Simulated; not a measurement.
Cell and atoms:

```cif
data_structure
_symmetry_space_group_name_H-M 'I m -3 m'
_symmetry_Int_Tables_number 229
_cell_length_a 2.8653
_cell_length_b 2.8653
_cell_length_c 2.8653
_cell_angle_alpha 90.000
_cell_angle_beta 90.000
_cell_angle_gamma 90.000
_cell_volume 23.52
loop_
_atom_site_label
_atom_site_type_symbol
_atom_site_symmetry_multiplicity
_atom_site_Wyckoff_symbol
_atom_site_fract_x
_atom_site_fract_y
_atom_site_fract_z
_atom_site_occupancy
Cr1 Cr 2 a 0.00000 0.00000 0.00000 1
```

### Characterise the structure given above.

The element is chromium. The atoms follow space group Im-3m (No. 229); the Bravais lattice is body-centred cubic. Prototype: body-centred cubic (W type). The cell holds two atoms. Around each Cr lie eight Cr in a cubic arrangement at 2.48 Å. Not all metal-metal contacts are counted. The bonds build a three-dimensional framework.

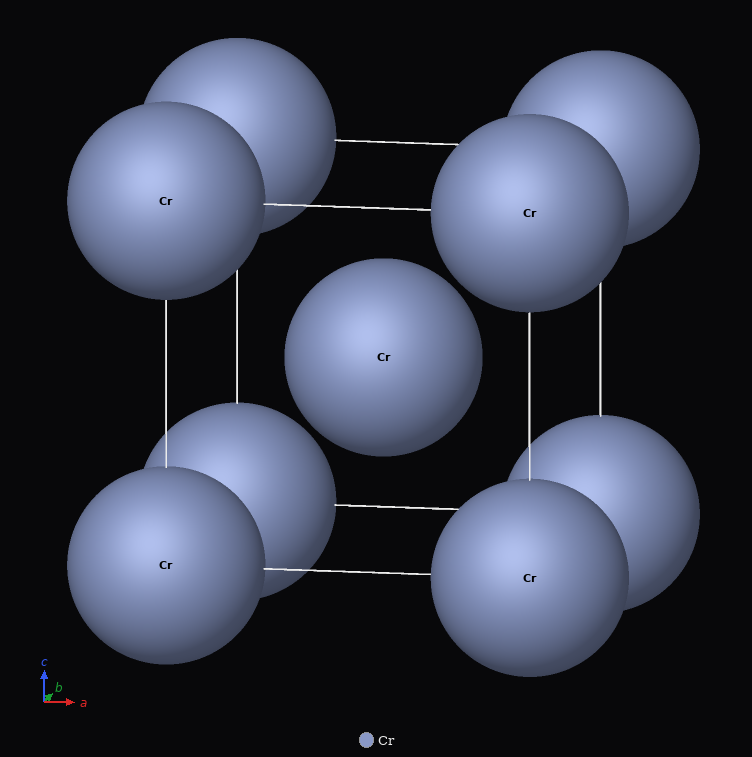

Drawn in the spheres-only manner and seen slightly off an axis. The conventional unit cell is outlined; an atom on or near a face, edge or corner is repeated at each equivalent position. Colours: chromium light blue.

The initial geometry was a structure as deposited in the Crystallography Open Database. Earlier steps of the study may have refined or changed the cell and positions. A calculation with the program used it as input.
